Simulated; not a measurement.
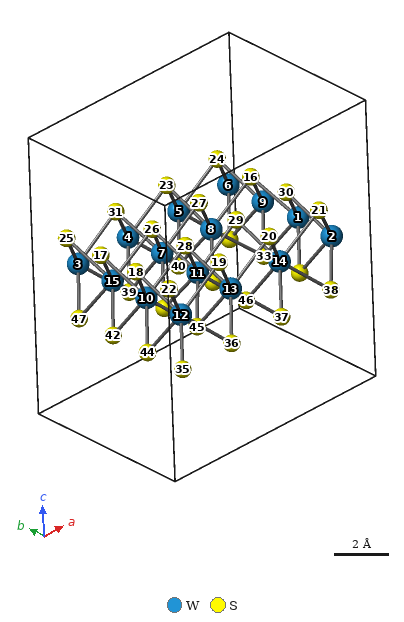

Fig. 1: The structure as given in the input (ball-and-stick view of the cell of the calculation, with the vacuum cut short, seen slightly off an axis; atoms are numbered from 1 in the order of the input). An atom can appear more than once, as a periodic image.

## Run report: W₁₅S₃₂, single-point calculation (part 1 of 2)

The run: single-point calculation of W₁₅S₃₂ (defect cell, 47 atoms in the cell). Method and program: DFT PBE, scalar-relativistic, plane waves, PAW, spin-polarised.

The structure derives from a Materials Project entry. Figures and captions count atoms from 1; the log counts them from 0 in places.

### Input
```yaml
crystal:
  lattice:
    - [6.367032, 11.028024, 0.0]
    - [12.734065, 0.0, 0.0]
    - [1.591758, 2.757006, -16.950578]
  atoms:
    - { symbol: W, position: [0.9190875097, 0.4119244346, 0.0025809525] }
    - { symbol: W, position: [0.9203748954, 0.1679913103, -0.0022905634] }
    - { symbol: W, position: [0.1663171095, 0.916529474, 7.81392e-05] }
    - { symbol: W, position: [0.4157118439, 0.9180791871, 7.40567e-05] }
    - { symbol: W, position: [0.6666485939, 0.9165827753, -1.15275e-05] }
    - { symbol: W, position: [0.9159850164, 0.9176288743, -4.068e-06] }
    - { symbol: W, position: [0.4172555479, 0.6700963887, 0.0024840546] }
    - { symbol: W, position: [0.6622150937, 0.670167688, -0.0022179757] }
    - { symbol: W, position: [0.9159465529, 0.6661474397, 0.0001002585] }
    - { symbol: W, position: [0.1663042033, 0.4168678909, 5.7588e-05] }
    - { symbol: W, position: [0.4185795672, 0.4118196809, -0.0025148989] }
    - { symbol: W, position: [0.1677311782, 0.1659956039, 8.5279e-05] }
    - { symbol: W, position: [0.4157683504, 0.165994256, -3.46832e-05] }
    - { symbol: W, position: [0.6612115452, 0.1679217056, 0.0021545629] }
    - { symbol: W, position: [0.1675408412, 0.6660922996, 4.10949e-05] }
    - { symbol: S, position: [0.8072287785, 0.5827282958, 0.0915537952] }
    - { symbol: S, position: [0.0601316157, 0.5833530478, 0.0926158979] }
    - { symbol: S, position: [0.0637843315, 0.3319199245, 0.0930299733] }
    - { symbol: S, position: [0.3097766939, 0.0834020814, 0.0934200853] }
    - { symbol: S, position: [0.5585098716, 0.0808958388, 0.0928555644] }
    - { symbol: S, position: [0.8094502377, 0.0869943395, 0.0913397845] }
    - { symbol: S, position: [0.060410205, 0.0836596471, 0.092860916] }
    - { symbol: S, position: [0.5589514959, 0.8340695792, 0.0928376396] }
    - { symbol: S, position: [0.8100094975, 0.8332599151, 0.0925674057] }
    - { symbol: S, position: [0.0598282523, 0.8333595571, 0.0926021265] }
    - { symbol: S, position: [0.3140942886, 0.5802082474, 0.0913836365] }
    - { symbol: S, position: [0.5534439956, 0.5889904073, 0.0926782246], spin: 0.2 }
    - { symbol: S, position: [0.310400432, 0.3324295927, 0.0927210831] }
    - { symbol: S, position: [0.5613470747, 0.3269394642, 0.0921097091], spin: 0.2 }
    - { symbol: S, position: [0.8152310112, 0.3344292504, 0.0925683454], spin: 0.2 }
    - { symbol: S, position: [0.3073414078, 0.8373091349, 0.0930166382] }
    - { symbol: S, position: [0.6072399537, 0.5887680379, 0.9077196451], spin: 0.2 }
    - { symbol: S, position: [0.8551699304, 0.5803728295, 0.9087800999] }
    - { symbol: S, position: [0.8611964031, 0.3270082727, 0.9078410278], spin: 0.2 }
    - { symbol: S, position: [0.1102447854, 0.0807872013, 0.90715958] }
    - { symbol: S, position: [0.3563579304, 0.0833393763, 0.9066641988] }
    - { symbol: S, position: [0.60536932, 0.0835954367, 0.9071302758] }
    - { symbol: S, position: [0.8532004487, 0.0868474243, 0.9085106366] }
    - { symbol: S, position: [0.3566285946, 0.8338814082, 0.9073243184] }
    - { symbol: S, position: [0.6048558841, 0.8372500022, 0.9071340616] }
    - { symbol: S, position: [0.8563585164, 0.8333188466, 0.907472602] }
    - { symbol: S, position: [0.106106763, 0.5833562483, 0.907511632] }
    - { symbol: S, position: [0.3597282407, 0.5826950021, 0.90864029] }
    - { symbol: S, position: [0.1066603782, 0.3324657516, 0.9073603246] }
    - { symbol: S, position: [0.3537412346, 0.3319318651, 0.9070434882] }
    - { symbol: S, position: [0.5997564782, 0.3342871294, 0.9072486972], spin: 0.2 }
    - { symbol: S, position: [0.1064250168, 0.8330867055, 0.9075016512] }
magnetization:
  spin_polarized: true
basis:
  ecutwfc: 420
  fft_grid_basis: typed
kpoints:
  mp_grid: { grid: [1, 1, 1] }
hamiltonian:
  xc: pbe
  pseudopotentials: { kind: paw }
scf:
  occupations: { method: gaussian, width: 0.05 }
output:
  forces: true
  stress: false
  eigenvalues: true
  bader: true
  write_density: true
  volumetric_format: npy
  populations: true
```

Run as:
```bash
dft run input.yaml --threads 4 --pin off --max-ram 10240MiB --backend cpu --events-out ev --progress --plain --runs-dir out
```

### What the program printed
```
Engine: dft, aarch64-unknown-linux-gnu
Pseudopotentials: kind: paw
Pseudopotential: W, paw, valence charge 14, recommended cutoff 420 eV (normal), W.paw
Pseudopotential: S, paw, valence charge 6, recommended cutoff 420 eV (normal), S.paw
Functional definition: PBE
  parameter kappa = 0.804
  parameter beta = 0.06672455060314922
  exchange = pbe_x(kappa = kappa, mu = beta*pi^2/3)
  correlation = pbe_c(beta = beta)
Crystal: 47 atoms, lattice volume = 2380.396 Å³
Basis set: ecut = 420 eV, 46563 PW (Γ), exchange–correlation on 180×180×240 points (8 copies of the dense FFT grid, shifted against one another)
Bands: 249, of which v1, the nominal top of the filled ones, is band 201 counted from 1 (200 counted from 0)
Symmetry: 1 space group operations
Space group: P1 (ITA 1), of the structure as read, at distance tolerance 1.3e-4 Å
Magnetic group: BNS 1.1 (UNI 1), of the structure as read, at distance tolerance 1.3e-4 Å
k-points: 1
Non-local potential: W, projectors of the file, l = 0: 3, l = 1: 2, l = 2: 2, l = 3: 1
Non-local potential: S, projectors of the file, l = 0: 2, l = 1: 2, l = 2: 2
PAW form: soft (Blöchl's): semilocal exchange-correlation on the pseudo side does not see the compensation charge
PAW one-centre angular grid: W, 590 points (default); XC on 64 Gauss nodes
PAW one-centre angular grid: S, 110 points (default); XC on 64 Gauss nodes
Initial density: superposition of atomic densities (neutral atoms: chi_scale 0, normalization atom)
Starting moments: Σ|m| = 1.2 μB on 6 of 47 sites
Initial wavefunctions: pseudopotential atomic-orbital guess
Functional: x = pbe(κ = 0.804, μ = 0.2195149727645171), c = pbe(β = 0.06672455060314922)
SCF iter   1: F=—  HF=-184674.859289 eV  |F-HF|=—  |Δ(HF+E_count)|=         —  Δρ=1.41e-2 (↑1.39e-2 ↓1.41e-2)  dr2=2.14e1  dr2_m=3.36e-2  M=0.000 μB ∫|m|=0.209 μB  β_m=0.30  ethr=3.10e-3  ⟨swp⟩=7.0  Hψ=2182  notcnv=0  defer=2
Mixer restart at iter 1: flushing history
preconditioner: auto → Resta (q_TF=auto, 2.028 Å⁻¹)  ε∞=3.3  [insulator: Δε(μ)=0.422 eV  Ē_g=8.512 eV  σ=0.050 eV  W_gap=1.00  n_scr=330 (ndim 8)  ℏωp=12.8 eV  f_vac=0.598  D(μ)=0.00/eV (n_scr^D=0)  ε∞_Penn≈3.3  vacuum switching on, ρ_ref=5.3e-3 e/Å³]
spin=Collinear: Resta preconditioning applied to the charge; magnetization (m = ρ↑ − ρ↓) channel mixes plain (no charge-response kernel on spin).
SCF iter   2: F=—  HF=-184672.285559 eV  |F-HF|=—  |Δ(HF+E_count)|=    2.57e0  Δρ=8.74e-3 (↑8.50e-3 ↓8.74e-3)  dr2=7.66e0  dr2_m=1.77e-2  M=0.000 μB ∫|m|=0.165 μB  β_m=0.47  ethr=3.10e-3  ⟨swp⟩=3.0  Hψ=870  notcnv=0  defer=80
SCF iter   3: F=—  HF=-184671.977260 eV  |F-HF|=—  |Δ(HF+E_count)|=   3.08e-1  Δρ=3.69e-3 (↑3.53e-3 ↓3.69e-3)  dr2=1.40e0  dr2_m=2.71e-3  M=0.000 μB ∫|m|=0.077 μB  β_m=0.49  ethr=1.91e-3  ⟨swp⟩=3.0  Hψ=741  notcnv=0  defer=80
SCF iter   4: F=—  HF=-184672.122205 eV  |F-HF|=—  |Δ(HF+E_count)|=   1.45e-1  Δρ=1.41e-3 (↑1.39e-3 ↓1.41e-3)  dr2=3.06e-1  dr2_m=2.96e-4  M=0.000 μB ∫|m|=0.061 μB  β_m=0.54  ethr=3.49e-4  ⟨swp⟩=3.0  Hψ=787  notcnv=0  defer=85
SCF iter   5: F=—  HF=-184672.117065 eV  |F-HF|=—  |Δ(HF+E_count)|=   5.14e-3  Δρ=8.32e-4 (↑8.30e-4 ↓8.32e-4)  dr2=2.05e-1  dr2_m=6.75e-5  M=0.000 μB ∫|m|=0.033 μB  β_m=0.48  ethr=7.61e-5  ⟨swp⟩=2.5  Hψ=712  notcnv=0  defer=85
SCF iter   6: F=—  HF=-184672.097907 eV  |F-HF|=—  |Δ(HF+E_count)|=   1.92e-2  Δρ=2.43e-4 (↑2.43e-4 ↓2.34e-4)  dr2=7.06e-3  dr2_m=1.79e-5  M=0.000 μB ∫|m|=0.025 μB  β_m=0.63  ethr=5.09e-5  ⟨swp⟩=2.0  Hψ=626  notcnv=0  defer=85
SCF iter   7: F=—  HF=-184672.101919 eV  |F-HF|=—  |Δ(HF+E_count)|=   4.01e-3  Δρ=1.15e-4 (↑1.15e-4 ↓1.07e-4)  dr2=2.91e-3  dr2_m=2.93e-6  M=0.000 μB ∫|m|=0.012 μB  β_m=0.60  ethr=1.76e-6  ⟨swp⟩=2.5  Hψ=782  notcnv=0  defer=85
SCF iter   8: F=—  HF=-184672.102215 eV  |F-HF|=—  |Δ(HF+E_count)|=   2.96e-4  Δρ=7.01e-5 (↑7.01e-5 ↓6.49e-5)  dr2=1.06e-3  dr2_m=1.18e-6  M=0.000 μB ∫|m|=0.008 μB  β_m=0.56  ethr=7.24e-7  ⟨swp⟩=2.0  Hψ=710  notcnv=0  defer=85
SCF iter   9: F=—  HF=-184672.102193 eV  |F-HF|=—  |Δ(HF+E_count)|=   2.16e-5  Δρ=1.97e-5 (↑1.90e-5 ↓1.97e-5)  dr2=5.65e-5  dr2_m=3.84e-7  M=0.000 μB ∫|m|=0.005 μB  β_m=0.61  ethr=2.63e-7  ⟨swp⟩=2.0  Hψ=644  notcnv=0  defer=85
SCF iter  10: F=—  HF=-184672.102198 eV  |F-HF|=—  |Δ(HF+E_count)|=   4.75e-6  Δρ=9.33e-6 (↑9.33e-6 ↓8.81e-6)  dr2=1.84e-5  dr2_m=1.32e-7  M=0.000 μB ∫|m|=0.003 μB  β_m=0.62  ethr=1.41e-8  ⟨swp⟩=2.0  Hψ=777  notcnv=0  defer=85
SCF iter  11: F=—  HF=-184672.102199 eV  |F-HF|=—  |Δ(HF+E_count)|=   1.01e-6  Δρ=6.29e-6 (↑6.14e-6 ↓6.29e-6)  dr2=1.67e-5  dr2_m=4.48e-8  M=0.000 μB ∫|m|=0.002 μB  β_m=0.51  ethr=4.58e-9  ⟨swp⟩=2.0  Hψ=703  notcnv=0  defer=85
SCF iter  12: F=—  HF=-184672.102197 eV  |F-HF|=—  |Δ(HF+E_count)|=   1.63e-6  Δρ=2.43e-6 (↑2.33e-6 ↓2.43e-6)  dr2=7.38e-7  dr2_m=2.64e-8  M=0.000 μB ∫|m|=0.001 μB  β_m=0.55  ethr=4.15e-9  ⟨swp⟩=2.0  Hψ=576  notcnv=0  defer=85
SCF iter  13: F=—  HF=-184672.102198 eV  |F-HF|=—  |Δ(HF+E_count)|=   2.59e-7  Δρ=1.77e-6 (↑1.01e-6 ↓1.77e-6)  dr2=3.33e-7  dr2_m=1.10e-8  M=0.000 μB ∫|m|=0.001 μB  β_m=0.55  ethr=1.84e-10  ⟨swp⟩=2.0  Hψ=754  notcnv=0  defer=85
SCF iter  14: F=—  HF=-184672.102198 eV  |F-HF|=—  |Δ(HF+E_count)|=   2.54e-8  Δρ=6.05e-7 (↑6.05e-7 ↓5.36e-7)  dr2=2.90e-8  dr2_m=3.67e-9  M=0.000 μB ∫|m|=0.000 μB  β_m=0.66  ethr=8.28e-11  ⟨swp⟩=2.0  Hψ=703  notcnv=0  defer=85
SCF iter  15: F=—  HF=-184672.102198 eV  |F-HF|=—  |Δ(HF+E_count)|=   2.53e-8  Δρ=5.08e-7 (↑5.08e-7 ↓3.50e-7)  dr2=5.77e-8  dr2_m=1.03e-9  M=0.000 μB ∫|m|=0.000 μB  β_m=0.66  ethr=7.20e-12  ⟨swp⟩=11.0  Hψ=2626  notcnv=0
SCF iter  16: F=—  HF=-184672.102198 eV  |F-HF|=—  |Δ(HF+E_count)|=   1.57e-9  Δρ=2.73e-7 (↑2.73e-7 ↓1.91e-7)  dr2=1.09e-8  dr2_m=5.17e-10  M=0.000 μB ∫|m|=0.000 μB  β_m=0.66  ethr=7.20e-12  ⟨swp⟩=3.0  Hψ=1093  notcnv=0
SCF iter  17: F=-184672.102198 eV  HF=-184672.102198 eV  |F-HF|=7.86e-9  |Δ(HF+E_count)|=   1.28e-9  Δρ=2.00e-7 (↑2.00e-7 ↓1.80e-7)  dr2=8.94e-9  dr2_m=1.92e-10  M=0.000 μB ∫|m|=0.000 μB  ethr=2.72e-12  ⟨swp⟩=3.0  Hψ=1092  notcnv=0
SCF 1 converged in 17 iterations: F = -184672.102198 eV  dr2 = 8.94e-9
  greatest PAW one-centre occupation: 1.000 electrons in one spin orbital (limit 2), on the W atom at site 10 (counted from 0), in its partial waves of l = 0
```

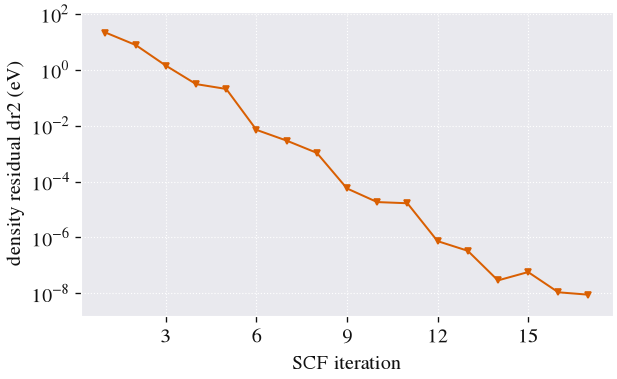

Fig. 2: Convergence of the self-consistent field: density residual dr2 against the SCF iteration. The residual falls almost steadily, with no more than small rises.

```
iteration 17: the least curvature of the free energy that was read at this close is 0.317 (0.449 in the run's own bands): not negative
WARN: the starting moments were not kept: the SCF closed with an absolute magnetisation of 1.2e-4 μB, where they sum to 1.2 μB in size (6 sites). That is at most 0.1 of that sum. Measured as dr2_m measures the in/out step, that magnetisation stands 2.7e-10 eV from none, at or under the dr2_threshold of 1.0e-7 eV: it is no larger than a step whose dr2_m would equal this threshold. The system may hold no moment; this SCF shows only that its start led to no more than that. To try another start: raise the starting moments (crystal.atoms[].spin, magnetization.per_species, magnetization.initial_magnetization, or on a non-collinear deck that types none of these the spinor_matrix: blocks that start its atoms; where the total moment is fixed, keep their sum and leave initial_magnetization as it is; typed ones take the place of any that the run laid by itself, positive ones on a crystal's lanthanoids without a Hubbard term where scf.initial_density.shell_occupations: [] is typed) or, if the notice of its spin-set hold's release reads "site moments contracting" or "site moments show no strong build", lengthen the hold (scf.mixing.spin_hold: { on: { confirm: 4 } }). Each may lead to a state that holds a moment. A second SCF, from the converged charge density, with the starting moments and any scf.initial_density.shell_occupations laid on it anew, would have followed, and was not run: the deck does not ask for one (magnetization.retry_lost_moments is false, the default). To let it run, set magnetization.retry_lost_moments: true and run the deck again, where that key's refused combinations let it; where memory then withholds it, that run's warning says so.
SCF converged after 17 iterations
Magnetization: 0.0000 μB (201.0000 up, 201.0000 down)
Absolute magnetization: 0.0001 μB (∫|ρ↑−ρ↓|, with the PAW one-centre terms)
Spin contamination: 0.0000 ħ² per cell (⟨S²⟩ above its minimum at these occupations)
Per-site moments (μB) at R_I (Å): [(-5.3383481724650135e-6, 0.9582311861276932), (-5.4223316331316505e-6, 0.9582537740300969), (1.1950610454460885e-6, 0.9902837619456186), (1.446242386026441e-7, 0.9957906593804946), (1.225450554773375e-6, 0.9902329126022729), (7.932429152029555e-7, 0.9980675469111008), (-4.9644351074902794e-6, 0.9587670866528297), (-4.958328660546049e-6, 0.9586987118731443), (7.711973430490494e-7, 0.9979684657134499), (1.148854073001005e-6, 0.9904181958192673), (-5.13029897614519e-6, 0.9585551376934275), (2.737473279461253e-7, 0.995932830301088), (1.8730538046532043e-7, 0.9958174202331154), (-5.196821324748968e-6, 0.9586540697268003), (7.32275620028426e-7, 0.9978874498684142), (4.940105788745457e-7, 0.9956067684982797), (-2.5050110558568115e-7, 0.9962034454960813), (4.6710150345111317e-7, 0.9897508643326949), (2.4568887281127043e-7, 0.9957906593804946), (4.3811169546332374e-7, 0.9899656260374566), (5.089735119983485e-7, 0.9955969953418646), (2.315838769706296e-7, 0.9971252882857184), (2.051311546358533e-7, 0.9969559246778977), (-2.653603107645781e-7, 0.996367410100511), (-2.6639307206452106e-7, 0.9961944749292145), (5.067310871271895e-7, 0.9953916505123536), (3.873404241360442e-6, 0.9587670866528297), (2.4368672887055285e-7, 0.9969431132811679), (4.4318118164907744e-6, 0.9586540697268003), (4.440677582990377e-6, 0.9582311861276932), (4.34648347806222e-7, 0.9897900124670974), (4.0966024239397635e-6, 0.9586987118731443), (5.026599212703019e-7, 0.995408142840768), (4.686904337402694e-6, 0.9582537740300969), (4.7047194256053195e-7, 0.9899272731933486), (2.5156949834772354e-7, 0.9958174202331154), (2.1956418245954663e-7, 0.9971487314600003), (5.086356577462023e-7, 0.9959301664733698), (2.32399265951467e-7, 0.9970280407116999), (4.259207517062738e-7, 0.9898349667832553), (-2.6744584465142936e-7, 0.9963415022773875), (-2.529587359961595e-7, 0.9961579039730033), (5.05910191850658e-7, 0.9953207286222032), (2.488766947266602e-7, 0.9969226408652248), (4.640775269794475e-7, 0.9898273731206624), (4.061878740863884e-6, 0.9585551376934275), (-2.50576577241572e-7, 0.9962646146763134)]
Free energy (F): -184672.102198 eV
Harris-Foulkes:  -184672.102198 eV  (|F-HF|=7.86e-9)
Internal energy: -184672.102198 eV  (E = F + TS)
E sigma→0 (E₀):  -184672.102198 eV
Fermi energy:    0.415532 eV
--- Per-component energies (eV) ---
  E_band       = -7142.469748
  E_kinetic    = 10184.935458
  E_local      = -185289.387466  (includes V_loc(G=0)·N_el)
  E_nonlocal   = 917.807169
  E_hartree    = 87731.715719
  E_xc         = -7115.177470
  E_vxc        = -6384.534714  (∫ρ·V_xc dr)
  E_paw        = -147646.171851  (= ΣΔE_a)
  E_vpaw       = -2034.732427  (= ΣTr[D̂ρ^β])
  E_aug_tail   = -0.000894  (compensation charges beyond the density's cutoff)
  E_ewald      = 56544.177137
  E_smearing   = -0.000000  (= −TS)
  E_closure    = 0.000000  (closes the sum)
  Σ components = -184672.102198   (vs F -184672.102198, Δ=0.00e0)
```

Cost: the run behind this (47 atoms in its input) needed 5.4 min of wall time on 4 threads of Arm Neoverse V2, with a peak memory of 3.6 GiB. The host was shared with other jobs. The program was a development build.
